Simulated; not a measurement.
## Geometry relaxation, with input and output: Al₃Ga₄SiN₈ (part 1 of 4)

The run: geometry relaxation of Al₃Ga₄SiN₈ (defect cell, 16 atoms in the cell). Method and program: DFT PBE, scalar-relativistic, plane waves, PAW, spin-polarised.

The structure derives from a Materials Project entry. It belongs to a series of runs on one base structure; here: Si on a Al site (c), charge +0, atoms relaxed at the host's cell. Figures and captions count atoms from 1; the log counts them from 0 in places.

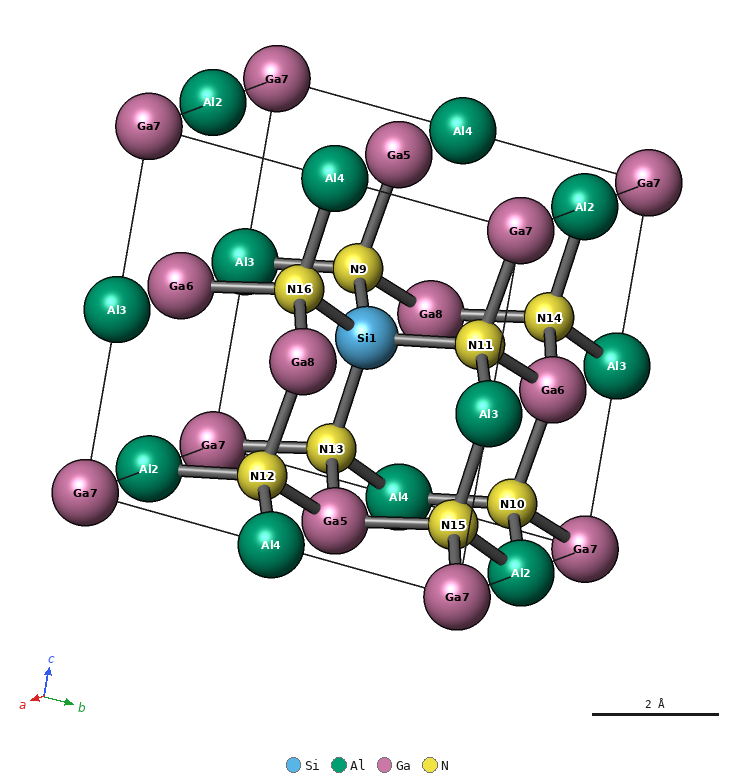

The input geometry (ball-and-stick view of the cell of the calculation, seen slightly off an axis; atoms are numbered from 1 in the order of the input). Near neighbours in the crystal (not all of them lie inside the picture): Si has 4 N at 1.91 Å; Al has 4 N at 1.91 Å; Ga has 4 N at 1.97 Å; N has 1 Al at 1.91 Å, 2 Ga at 1.97 Å and 1 Si at 1.91 Å; N has 2 Al at 1.91 Å and 2 Ga at 1.97 Å.

The input:
```yaml
crystal:
  lattice:
    - [3.1682734759, 3.1682734759, -4.4631407588]
    - [-3.1682734759, 3.1682734759, 4.4631407588]
    - [3.1682734759, -3.1682734759, 4.4631407588]
  atoms:
    - { symbol: Si, position: [0.5, 0.5, 0.5], spin: 0.2 }
    - { symbol: Al, position: [0.5, 0.0, 0.0] }
    - { symbol: Al, position: [0.0, 0.0, 0.5] }
    - { symbol: Al, position: [0.0, 0.5, 0.0] }
    - { symbol: Ga, position: [0.5, 0.5, 0.0] }
    - { symbol: Ga, position: [0.5, 0.0, 0.5] }
    - { symbol: Ga, position: [0.0, 0.0, 0.0] }
    - { symbol: Ga, position: [0.0, 0.5, 0.5] }
    - { symbol: "N", position: [0.25, 0.3691374581, 0.6191374581], spin: 0.2 }
    - { symbol: "N", position: [0.25, 0.8691374581, 0.1191374581] }
    - { symbol: "N", position: [0.75, 0.8691374581, 0.6191374581], spin: 0.2 }
    - { symbol: "N", position: [0.75, 0.3691374581, 0.1191374581] }
    - { symbol: "N", position: [0.25, 0.3808625419, 0.1308625419], spin: 0.2 }
    - { symbol: "N", position: [0.25, 0.8808625419, 0.6308625419] }
    - { symbol: "N", position: [0.75, 0.8808625419, 0.1308625419] }
    - { symbol: "N", position: [0.75, 0.3808625419, 0.6308625419], spin: 0.2 }
  host:
    lattice:
      - [3.1682734759, 0.0, 0.0]
      - [0.0, 3.1682734759, 0.0]
      - [0.0, 0.0, 4.4631407588]
    atoms:
      - { symbol: Al, position: [0.5, 0.5, 0.5] }
      - { symbol: Ga, position: [0.0, 0.0, 0.0] }
      - { symbol: "N", position: [0.5, 0.0, 0.7382749162] }
      - { symbol: "N", position: [0.0, 0.5, 0.2617250838] }
basis:
  ecutwfc: 420
  xc_grid: 2
kpoints:
  mp_grid: { grid: [5, 5, 5], shift: [0.0, 0.0, 0.0] }
hamiltonian:
  xc: pbe
scf:
  occupations: { method: gaussian, width: 0.01 }
output:
  forces: true
  stress: false
  eigenvalues: true
  populations: true
  charged_corrections:
    defect_position: [0.5, 0.5, 0.5]
    epsilon: [[9.6244, 0.0, 0.0], [0.0, 9.6244, 0.0], [0.0, 0.0, 9.6691]]
  write_density: true
  write_potential: true
  elf: true
  volumetric_format: npy
magnetization:
  spin_polarized: true
relax:
  adjacent_minimum: "off"
  f_tol: 0.025
  max_steps: 45
```

Hardware: 4 threads of Intel Xeon @ 2.70GHz, 189 GiB of memory available, shared host.

Command:
```bash
dft run input.yaml --threads 4 --pin off --max-ram 10240MiB --backend cpu --events-out ev --progress --plain --runs-dir out
```

Log:
```
Engine: dft, x86_64-unknown-linux-gnu
Pseudopotentials: kind: paw
Pseudopotential: Si, paw, valence charge 4, recommended cutoff 420 eV (normal), Si.paw
Pseudopotential: Al, paw, valence charge 3, recommended cutoff 420 eV (normal), Al.paw
Pseudopotential: Ga, paw, valence charge 13, recommended cutoff 420 eV (normal), Ga.paw
Pseudopotential: N, paw, valence charge 5, recommended cutoff 420 eV (normal), N.paw
Functional definition: PBE
  parameter kappa = 0.804
  parameter beta = 0.06672455060314922
  exchange = pbe_x(kappa = kappa, mu = beta*pi^2/3)
  correlation = pbe_c(beta = beta)
Crystal: 16 atoms, lattice volume = 179.203 Å³
Basis set: ecut = 420 eV, 3495 PW (Γ), exchange–correlation on 90×90×90 points (8 copies of the dense FFT grid, shifted against one another)
Bands: 69, of which v1, the nominal top of the filled ones, is band 53 counted from 1 (52 counted from 0)
Symmetry: 8 space group operations
Space group: I-4m2 (ITA 119), of the structure as read, at distance tolerance 5.6e-5 Å
Magnetic group: BNS 119.315 (UNI 975), of the structure as read, at distance tolerance 5.6e-5 Å
k-points: 18 of 125 (time reversal used)
Non-local potential: Si, projectors of the file, l = 0: 2, l = 1: 2, l = 2: 2
Non-local potential: Al, projectors of the file, l = 0: 2, l = 1: 2, l = 2: 1
Non-local potential: Ga, projectors of the file, l = 0: 2, l = 1: 2, l = 2: 3, l = 3: 1
Non-local potential: N, projectors of the file, l = 0: 2, l = 1: 2, l = 2: 1
PAW form: soft (Blöchl's): semilocal exchange-correlation on the pseudo side does not see the compensation charge
PAW one-centre angular grid: Si, 110 points (default); XC on 64 Gauss nodes
PAW one-centre angular grid: Al, 110 points (default); XC on 64 Gauss nodes
PAW one-centre angular grid: Ga, 590 points (default); XC on 64 Gauss nodes
PAW one-centre angular grid: N, 110 points (default); XC on 64 Gauss nodes
Initial density: superposition of atomic densities (chi_scale 0.1, normalization cell, long waves kept (reshape's long-wave potential 0.06 eV rms))
Starting moments: Σ|m| = 1 μB on 5 of 16 sites
Initial wavefunctions: pseudopotential atomic-orbital guess
Functional: x = pbe(κ = 0.804, μ = 0.2195149727645171), c = pbe(β = 0.06672455060314922)
SCF iter   1: F=—  HF=-20471.302165 eV  |F-HF|=—  |Δ(HF+E_count)|=         —  Δρ=6.13e-2 (↑5.59e-2 ↓6.13e-2)  dr2=2.64e1  dr2_m=7.59e-2  M=0.017 μB ∫|m|=0.175 μB  β_m=0.30  ethr=3.10e-3  ⟨swp⟩=6.3  Hψ=9702  notcnv=0  defer=88
preconditioner: auto → Resta (q_TF=auto, 2.496 Å⁻¹)  ε∞=4.1  [insulator: Δε(μ)=0.013 eV  Ē_g=16.258 eV  σ=0.010 eV  W_gap=0.55  n_scr=58 (ndim 8)  ℏωp=28.4 eV  f_vac=0.000  D(μ)=2.91/eV (n_scr^D=14)  ε∞_Penn≈4.1]
spin=Collinear: Resta preconditioning applied to the charge; magnetization (m = ρ↑ − ρ↓) channel mixes plain (no charge-response kernel on spin).
SCF iter   2: F=—  HF=-20465.766025 eV  |F-HF|=—  |Δ(HF+E_count)|=    5.54e0  Δρ=3.22e-2 (↑2.97e-2 ↓3.22e-2)  dr2=6.51e0  dr2_m=3.65e-2  M=0.088 μB ∫|m|=0.136 μB  β_m=0.30  ethr=3.10e-3  ⟨swp⟩=2.8  Hψ=4962  notcnv=0  defer=358
SCF iter   3: F=—  HF=-20464.181459 eV  |F-HF|=—  |Δ(HF+E_count)|=    1.58e0  Δρ=1.61e-2 (↑1.61e-2 ↓1.53e-2)  dr2=8.99e-1  dr2_m=2.27e-2  M=0.040 μB ∫|m|=0.107 μB  β_m=0.30  ethr=3.10e-3  ⟨swp⟩=2.8  Hψ=3708  notcnv=0  defer=359
SCF iter   4: F=—  HF=-20464.005403 eV  |F-HF|=—  |Δ(HF+E_count)|=   1.76e-1  Δρ=5.04e-3 (↑5.04e-3 ↓3.71e-3)  dr2=5.42e-2  dr2_m=1.23e-2  M=0.039 μB ∫|m|=0.088 μB  β_m=0.30  ethr=8.56e-4  ⟨swp⟩=2.8  Hψ=3439  notcnv=0  defer=352
SCF iter   5: F=—  HF=-20464.012981 eV  |F-HF|=—  |Δ(HF+E_count)|=   7.58e-3  Δρ=2.81e-3 (↑2.64e-3 ↓2.81e-3)  dr2=1.20e-2  dr2_m=6.86e-3  M=0.034 μB ∫|m|=0.071 μB  β_m=0.30  ethr=5.16e-5  ⟨swp⟩=2.2  Hψ=3260  notcnv=0  defer=352
SCF iter   6: F=—  HF=-20464.021617 eV  |F-HF|=—  |Δ(HF+E_count)|=   8.64e-3  Δρ=1.90e-3 (↑1.35e-3 ↓1.90e-3)  dr2=1.70e-3  dr2_m=3.89e-3  M=0.030 μB ∫|m|=0.058 μB  β_m=0.30  ethr=1.14e-5  ⟨swp⟩=3.1  Hψ=3705  notcnv=0  defer=352
SCF iter   7: F=—  HF=-20464.022857 eV  |F-HF|=—  |Δ(HF+E_count)|=   1.24e-3  Δρ=1.24e-3 (↑1.24e-3 ↓1.11e-3)  dr2=2.39e-4  dr2_m=2.23e-3  M=0.026 μB ∫|m|=0.048 μB  β_m=0.30  ethr=1.62e-6  ⟨swp⟩=2.0  Hψ=3760  notcnv=0  defer=352
Mixer restart at iter 7: flushing history
spin-set hold released at iteration 7 (site moments contracting): the magnetisation degrees of freedom join the quasi-Newton model from the next iteration; the mixer history was flushed
SCF iter   8: F=—  HF=-20464.023510 eV  |F-HF|=—  |Δ(HF+E_count)|=   6.54e-4  Δρ=9.20e-4 (↑9.20e-4 ↓8.61e-4)  dr2=1.06e-4  dr2_m=1.28e-3  M=0.023 μB ∫|m|=0.040 μB  β_m=0.65  ethr=2.28e-7  ⟨swp⟩=2.2  Hψ=3209  notcnv=0  defer=352
SCF iter   9: F=—  HF=-20464.024430 eV  |F-HF|=—  |Δ(HF+E_count)|=   9.20e-4  Δρ=8.69e-5 (↑8.69e-5 ↓5.92e-5)  dr2=6.69e-6  dr2_m=7.34e-6  M=0.012 μB ∫|m|=0.014 μB  β_m=0.66  ethr=1.00e-7  ⟨swp⟩=2.6  Hψ=4468  notcnv=0  defer=352
SCF iter  10: F=—  HF=-20464.024439 eV  |F-HF|=—  |Δ(HF+E_count)|=   8.31e-6  Δρ=2.89e-5 (↑2.67e-5 ↓2.89e-5)  dr2=9.16e-7  dr2_m=1.06e-6  M=0.010 μB ∫|m|=0.011 μB  β_m=0.76  ethr=6.37e-9  ⟨swp⟩=19.1  Hψ=23146  notcnv=0
SCF iter  11: F=—  HF=-20464.024442 eV  |F-HF|=—  |Δ(HF+E_count)|=   3.63e-6  Δρ=1.18e-5 (↑1.18e-5 ↓9.25e-6)  dr2=9.56e-8  dr2_m=1.48e-7  M=0.008 μB ∫|m|=0.009 μB  β_m=0.78  ethr=8.72e-10  ⟨swp⟩=9.2  Hψ=17271  notcnv=0
SCF iter  12: F=—  HF=-20464.024443 eV  |F-HF|=—  |Δ(HF+E_count)|=   1.03e-6  Δρ=7.77e-6 (↑7.11e-6 ↓7.77e-6)  dr2=2.89e-8  dr2_m=8.42e-8  M=0.007 μB ∫|m|=0.008 μB  β_m=0.86  ethr=9.11e-11  ⟨swp⟩=8.9  Hψ=15909  notcnv=0
SCF iter  13: F=—  HF=-20464.024444 eV  |F-HF|=—  |Δ(HF+E_count)|=   7.42e-7  Δρ=5.87e-6 (↑5.87e-6 ↓5.55e-6)  dr2=3.36e-9  dr2_m=5.30e-8  M=0.005 μB ∫|m|=0.006 μB  β_m=0.93  ethr=2.75e-11  ⟨swp⟩=8.3  Hψ=14366  notcnv=0
SCF iter  14: F=—  HF=-20464.024445 eV  |F-HF|=—  |Δ(HF+E_count)|=   9.32e-7  Δρ=3.24e-6 (↑3.24e-6 ↓3.23e-6)  dr2=3.01e-10  dr2_m=1.71e-8  M=0.003 μB ∫|m|=0.004 μB  β_m=0.97  ethr=3.20e-12  ⟨swp⟩=9.0  Hψ=15651  notcnv=0
SCF iter  15: F=-20464.024445 eV  HF=-20464.024445 eV  |F-HF|=2.12e-9  |Δ(HF+E_count)|=   4.40e-7  Δρ=8.24e-7 (↑8.24e-7 ↓7.32e-7)  dr2=1.46e-9  dr2_m=6.70e-10  M=0.001 μB ∫|m|=0.001 μB  ethr=1.00e-12  ⟨swp⟩=9.2  Hψ=16045  notcnv=0
WARN: the starting moments were not kept: the SCF closed with an absolute magnetisation of 6.8e-4 μB, where they sum to 1 μB in size (5 sites). That is at most 0.1 of that sum. Measured as dr2_m measures the in/out step, that magnetisation stands 1.2e-8 eV from none, at or under the dr2_threshold of 1.6e-5 eV: it is no larger than a step whose dr2_m would equal this threshold. The system may hold no moment; this SCF shows only that its start led to no more than that. To try another start: raise the starting moments (crystal.atoms[].spin, magnetization.per_species, magnetization.initial_magnetization, or on a non-collinear deck that types none of these the spinor_matrix: blocks that start its atoms; where the total moment is fixed, keep their sum and leave initial_magnetization as it is; typed ones take the place of any that the run laid by itself, positive ones on a crystal's lanthanoids without a Hubbard term where scf.initial_density.shell_occupations: [] is typed) or, if the notice of its spin-set hold's release reads "site moments contracting" or "site moments show no strong build", lengthen the hold (scf.mixing.spin_hold: { on: { confirm: 4 } }). Each may lead to a state that holds a moment. A second SCF, from the converged charge density, with the starting moments and any scf.initial_density.shell_occupations laid on it anew, would have followed, and was not run: the deck does not ask for one (magnetization.retry_lost_moments is false, the default). To let it run, set magnetization.retry_lost_moments: true and run the deck again, where that key's refused combinations let it; where memory then withholds it, that run's warning says so.
SCF 1 converged in 15 iterations: F = -20464.024445 eV  dr2 = 1.46e-9
  greatest PAW one-centre occupation: 0.995 electrons in one spin orbital (limit 2), on the Ga atom at site 5 (counted from 0), in its partial waves of l = 2
relax step   1: F+E_penalty+E_count = -20464.02444545 eV  Δ(F+E_penalty+E_count) = +0.000e0 eV  max|allowed force component| = 1.430e0 eV/Å  Δτ_max = 0.0000 Å  (15 SCF iters, dr2 threshold 1.56e-5 eV, accepted)
Initial density: handed on by an earlier stage of this run
Starting moments: Σ|m| = 1 μB on 5 of 16 sites; this step starts from the density that it was given
Initial wavefunctions: those handed on with the density
iter 1 solved again at ethr=3.11e-5 eV; its pass at ethr=3.10e-3 eV (dr2=3.27e-2 eV) is discarded
SCF iter   1: F=—  HF=-20464.274990 eV  |F-HF|=—  |Δ(HF+E_count)|=         —  Δρ=2.29e-3 (↑1.96e-3 ↓2.29e-3)  dr2=3.56e-2  dr2_m=2.39e-4  M=0.001 μB ∫|m|=0.009 μB  β_m=0.30  ethr=3.11e-5  ⟨swp⟩=2.2  Hψ=6594  notcnv=0  defer=349
preconditioner: auto → Resta (q_TF=auto, 2.496 Å⁻¹)  ε∞=4.4  [insulator: Δε(μ)=0.026 eV  Ē_g=15.392 eV  σ=0.010 eV  W_gap=0.61  n_scr=58 (ndim 8)  ℏωp=28.4 eV  f_vac=0.000  D(μ)=3.44/eV (n_scr^D=14)  ε∞_Penn≈4.4]
spin=Collinear: Resta preconditioning applied to the charge; magnetization (m = ρ↑ − ρ↓) channel mixes plain (no charge-response kernel on spin).
SCF iter   2: F=—  HF=-20464.269042 eV  |F-HF|=—  |Δ(HF+E_count)|=   5.95e-3  Δρ=1.55e-3 (↑1.32e-3 ↓1.55e-3)  dr2=1.48e-2  dr2_m=1.33e-4  M=0.001 μB ∫|m|=0.007 μB  β_m=0.57  ethr=3.11e-5  ⟨swp⟩=2.0  Hψ=2494  notcnv=0  defer=349
SCF iter   3: F=—  HF=-20464.265856 eV  |F-HF|=—  |Δ(HF+E_count)|=   3.19e-3  Δρ=2.35e-4 (↑2.35e-4 ↓2.14e-4)  dr2=2.66e-4  dr2_m=6.56e-6  M=0.001 μB ∫|m|=0.002 μB  β_m=0.62  ethr=1.41e-5  ⟨swp⟩=3.4  Hψ=3958  notcnv=0  defer=349
SCF iter   4: F=—  HF=-20464.265889 eV  |F-HF|=—  |Δ(HF+E_count)|=   3.26e-5  Δρ=1.07e-4 (↑1.07e-4 ↓1.03e-4)  dr2=6.82e-5  dr2_m=1.69e-6  M=0.001 μB ∫|m|=0.001 μB  β_m=0.76  ethr=9.52e-8  ⟨swp⟩=16.8  Hψ=21046  notcnv=0
SCF iter   5: F=-20464.265896 eV  HF=-20464.265900 eV  |F-HF|=3.94e-6  |Δ(HF+E_count)|=   1.12e-5  Δρ=2.25e-5 (↑2.25e-5 ↓2.23e-5)  dr2=5.07e-6  dr2_m=4.38e-9  M=0.001 μB ∫|m|=0.001 μB  ethr=6.49e-8  ⟨swp⟩=12.0  Hψ=21394  notcnv=0
the starting moments were not kept: the SCF closed with an absolute magnetisation of 6.3e-4 μB, where they sum to 1 μB in size (5 sites). That is at most 0.1 of that sum. Measured as dr2_m measures the in/out step, that magnetisation stands 1.0e-8 eV from none, at or under the dr2_threshold of 1.0e-4 eV: it is no larger than a step whose dr2_m would equal this threshold.
SCF 2 converged in 5 iterations: F = -20464.265896 eV  dr2 = 5.07e-6
[... from here on the iterations of each SCF are left out, up to the last one ...]
relax step   2: F+E_penalty+E_count = -20464.26589612 eV  Δ(F+E_penalty+E_count) = -2.415e-1 eV  max|allowed force component| = 9.655e-1 eV/Å  Δτ_max = 0.0343 Å  (5 SCF iters, dr2 threshold 1.00e-4 eV, accepted)
[... from here on the SCF iterations and repeated set-up lines of each step are left out, up to the last step ...]
SCF 3 converged in 14 iterations: F = -20464.403927 eV  dr2 = 7.02e-9
relax step   3: F+E_penalty+E_count = -20464.40392743 eV  Δ(F+E_penalty+E_count) = -1.380e-1 eV  max|allowed force component| = 2.784e-1 eV/Å  Δτ_max = 0.0737 Å  (14 SCF iters, dr2 threshold 5.83e-5 eV, accepted)
SCF 4 converged in 7 iterations: F = -20464.412729 eV  dr2 = 5.10e-7
relax step   4: F+E_penalty+E_count = -20464.41272885 eV  Δ(F+E_penalty+E_count) = -8.801e-3 eV  max|allowed force component| = 8.506e-2 eV/Å  Δτ_max = 0.0151 Å  (7 SCF iters, dr2 threshold 6.45e-6 eV, accepted)
```

The PBE relaxation behind this (16 atoms in its input) took 9.1 min of wall time on 4 threads of Intel Xeon at 2.7 GHz. The machine was shared, and the program was a development build.
